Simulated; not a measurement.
# The substitutional impurity Mg_Ga in Ga2O3 (C2/m) at charge −1, part 2 of 2

Wanted: the geometry of Mg_Ga at charge −1 in Ga2O3 (C2/m), and the states that it brings. We take a cell of 120 host atoms with 1 Ga taken out and 1 Mg put in.

Plane-wave PAW DFT, r2SCAN; relaxation and single points of a defect supercell at fixed charge in a uniform background.

So far: Set-up; Geometry, r2SCAN.

**2. Geometry, r2SCAN (continued)**

Level of this step: plane-wave PAW DFT, r2SCAN; relaxation of all atoms of a defect supercell at fixed charge in a uniform background; PAW set soft_1.

The steps of the relaxation:

```tsv
step	energy less that of the first step (eV)	largest force component (eV/Å)
1	0.0000	2.3900
2	-2.0852	1.4721
3	-3.0264	0.1253
4	-3.0326	0.0479
5	-3.0333	0.0081
```

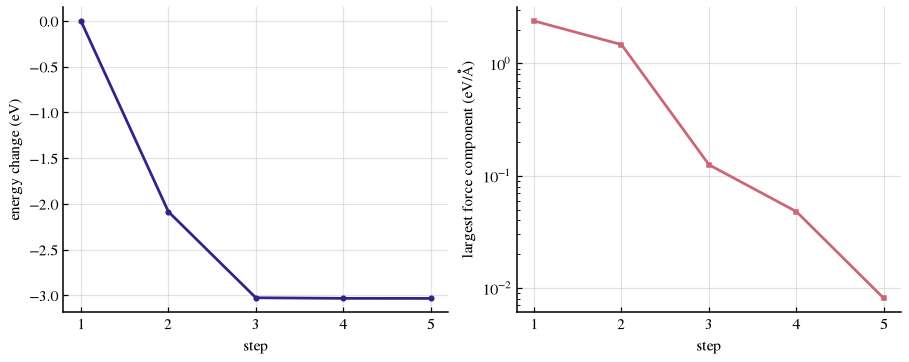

Energy and largest force along the relaxation.

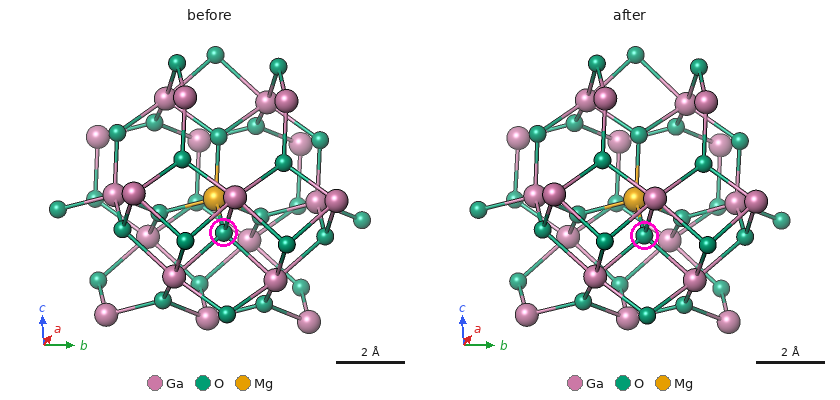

Before and after: the atoms that start within 5 Å of the centre. O56, which moves most, is ringed if it is among them.

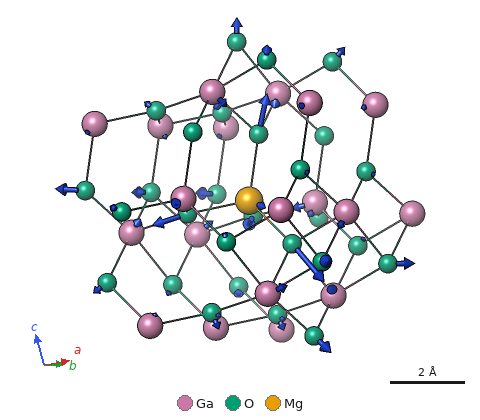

Displacements in the relaxation from the typed sites near the centre, exaggerated, the mean shift taken out; the longest in the cell stands for 0.10 Å.

The atoms that moved most (Å, from the sites as typed, ahead of the random displacement, the mean shift of all atoms taken out):

```tsv
atom	dx	dy	dz	length
O56	0.068	0.000	-0.078	0.104
O78	0.025	0.000	0.070	0.074
O50	-0.045	-0.044	-0.017	0.065
O90	-0.046	0.044	-0.015	0.065
O99	-0.053	0.013	0.008	0.055
O19	-0.052	-0.013	0.008	0.054
O54	0.032	-0.028	-0.002	0.043
O58	0.031	0.000	-0.030	0.043
```

The largest force component ends at 0.0081 eV/Å, within the tolerance of 0.02 eV/Å. The energy fell by 3.03 eV, counted from the randomly displaced start.

Neighbours of Mg48 at the end:

```tsv
atom	distance (Å)
O50	1.911
O90	1.911
O78	1.912
O56	1.948
Ga88	3.026
Ga8	3.026
Ga42	3.252
O60	3.284
O100	3.284
Ga104	3.287
Ga64	3.287
Ga41	3.335
Ga81	3.335
```

**3. Single point**

Defect states can disperse in a cell of this size, so the energy is taken again at a 2×2×2 shifted mesh, on the relaxed structure. This run also reports how far each state near the gap is spread.

The sampling is now a 2×2×2 shifted mesh.

Contents of qm1.point/input.yaml:

```yaml
crystal:
  checkpoint: "../qm1.relax.run"
  host: checkpoint
total_charge: -1
basis:
  ecutwfc: 500
  xc_grid: 2
hamiltonian:
  xc: r2scan
  pseudopotentials: { kind: paw, paw: { folder: soft_1 } }
kpoints:
  mp_grid: { grid: [2, 2, 2], shift: [0.5, 0.5, 0.5] }
scf:
  occupations: { method: fermi_dirac, width: 0.01 }
  max_iter: 100
output:
  forces: true
  eigenvalues: true
  charged_corrections:
    epsilon: [4.07, 4.18, 4.18]
    static_epsilon: [[11.02, 0.0, -0.83], [0.0, 10.83, 0.0], [-0.83, 0.0, 13.62]]
    defect_position: [0.590524, 0.5, 0.397404]
  eigenstates: { localisation: true }
  populations: true
  band_densities: [{ bands: [v1, v1] }, { bands: [c1, c1] }]
  write_density: true
  write_potential: true
  volumetric_format: npy
  elf: true
checkpoint:
  read: "../qm1.relax.run"
  write: "../qm1.point.run"
  compress: false
  write_wavefunctions: false
  write_every: 100000
```

Run with:

```bash
> dft run input.yaml --threads 32 --pin off --max-ram 56524MiB --backend cuda --events-out ev --progress --plain --runs-dir out --max-vram 78GiB
```

Numbers of over 12 decimals in the logs are rounded to 6 here.

Output:

```text
crystal.checkpoint: the structure is that of <dir>, a `relax` run, at its step 5: its result, under r2scan at a charge of -1 e; 120 atoms read, 0 with a starting moment; crystal.structure_sha256 for t [...]
[...]
Crystal: 120 atoms, lattice volume = 1260.180 Å³
Basis set: ecut = 500 eV, 32007 PW (Γ), exchange–correlation on 180×144×180 points (8 copies of the dense FFT grid, shifted against one another)
Bands: 647, of which v1, the nominal top of the filled ones, is band 527 counted from 1 (526 counted from 0)
[...]
SCF iter   2: F=—  HF=-221061.888925 eV  |F-HF|=—  |Δ(HF+E_count)|=   2.89e-4  Δρ=3.76e-5  dr2=4.49e-6  dr2_τ=3.13e-7  ethr=1.58e-9  ⟨swp⟩=1.0  Hψ=2588  notcnv=0
[...]
SCF iter   4: F=-221061.888925 eV  HF=-221061.888925 eV  |F-HF|=3.78e-9  |Δ(HF+E_count)|=   1.83e-7  Δρ=1.11e-6  dr2=9.74e-9  dr2_τ=6.87e-10  ethr=9.49e-12  ⟨swp⟩=11.5  Hψ=22846  notcnv=0
SCF 1 converged in 4 iterations: F = -221061.888925 eV  dr2 = 9.74e-9
[...]
SCF converged after 4 iterations
[...]
--- Löwdin populations: 120 sites ---
[...]
spilling = 0.002767 (of n_electrons = 1054.000000)
--- Band densities, each state counted as filled ---
[...]
```

Elapsed: 8.1 s, on 1 × NVIDIA GB200 with 32 threads of Arm Neoverse V2, shared host; peak memory 4 GiB.

Under r2SCAN at a 2×2×2 shifted mesh the largest force component on this structure is 0.01 eV/Å.

States next to the filling edge at the first k-point, on the run's own zero (eigenstates.tsv). The participation number counts the atoms that a state is spread over, of 120; bands count from 0.

```tsv
spin	band	energy (eV)	occupation	participation	largest share on	share
both	521	7.449	2.00	10.8	O10	0.19
both	522	7.466	2.00	42.7	O29	0.05
both	523	7.502	2.00	45.8	O78	0.06
both	524	7.636	2.00	8.4	O78	0.31
both	525	7.700	2.00	7.1	O50	0.25
both	526	7.754	2.00	9.3	O90	0.21
both	527	11.555	0.00	116.2	Ga67	0.01
both	528	12.363	0.00	111.5	Ga108	0.02
both	529	12.539	0.00	112.9	Ga26	0.01
both	530	13.186	0.00	109.1	Ga106	0.02
both	531	13.527	0.00	104.9	Ga66	0.02
```

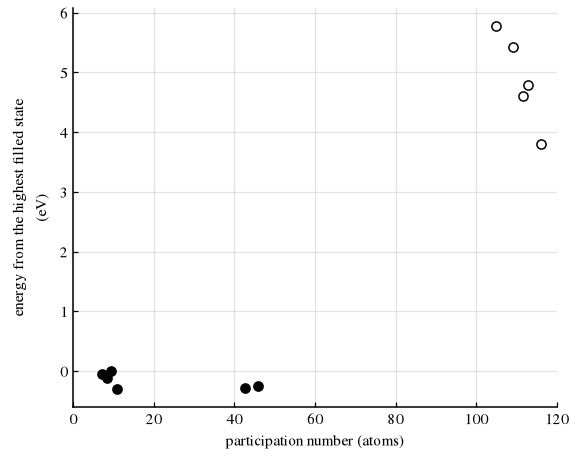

States next to the filling edge at the first k-point: energy against spread. Filled marks are occupied, open marks empty.

Under r2SCAN at the first k-point of a 2×2×2 shifted mesh, the highest filled state is spread over 9 of 120 atoms, and the lowest empty one, 3.80 eV above it, is spread over 116 of 120 atoms.

From the caveats of place-levels on the r2SCAN run of this state at a 2×2×2 shifted mesh, each cut to its opening words:

- charge −1: it parts from the run at its places by a charge that spreads by about 2.4 Å along one vector (1.6 Å or more is wide), by its potential at epsilon [4.07, 4.18, [...]

**4. Results**

| Property | Result |
| --- | --- |
| charge | −1 |
| total moment | none, the run has no spin polarisation |
| energy gained in the first finished relaxation of this state as set up | 3.03 eV, from the randomly displaced start |
| largest displacement from the ideal sites | 0.10 Å |
| neighbours of Mg48 | O 1.91, O 1.91, O 1.91, O 1.95, Ga 3.03, Ga 3.03 Å |
| move of Mg48 off its site | 0.02 Å |
| highest filled state at the first k-point | spread over 9 of 120 atoms |
| lowest empty state at the first k-point | 3.80 eV above it, spread over 116 of 120 atoms |

At charge −1 the cell relaxes by 3.03 eV from its start (a figure that depends in part on that start) in its first finished relaxation; after the last one (r2SCAN) atoms stand up to 0.10 Å from the ideal sites; at the first k-point the highest filled state is spread over 9 of 120 atoms and the lowest empty one lies 3.80 eV above it. place-levels (r2SCAN) holds charge −1 at 0 μB, and puts (0/−1) at 0.28 eV above the valence top, with a gap of 3.04 eV. The energy fell by 3.033 eV from the randomly displaced start; against the sites as typed, O56 ends farthest off, by 0.10 Å, once the mean shift is taken out. Against a neutral run at the same places, place-levels reads the difference in charge as wide (2.40 Å where it is widest against the cell, wide from 1.58 Å); the carrier so read can be that of either run. Keep in mind: r2SCAN makes the gap too small and tends to spread out bound carriers.

[Logs are printed without paths, hosts, clocks, repeated set-up lines and the standing remarks that a program may print on its own settings, such as how far it seeks lower states.]

[Hosts, paths, dates, database ids (printed as entryN), source tags and the programs' standing remarks are cut or masked in the printed files.]

[A defect's name tells the site on which it was built; relaxed atoms can leave that site.]

[For some hosts the program warned that the k-mesh of the response run may be too coarse for force constants and the static dielectric constant; such warnings are not shown here.]
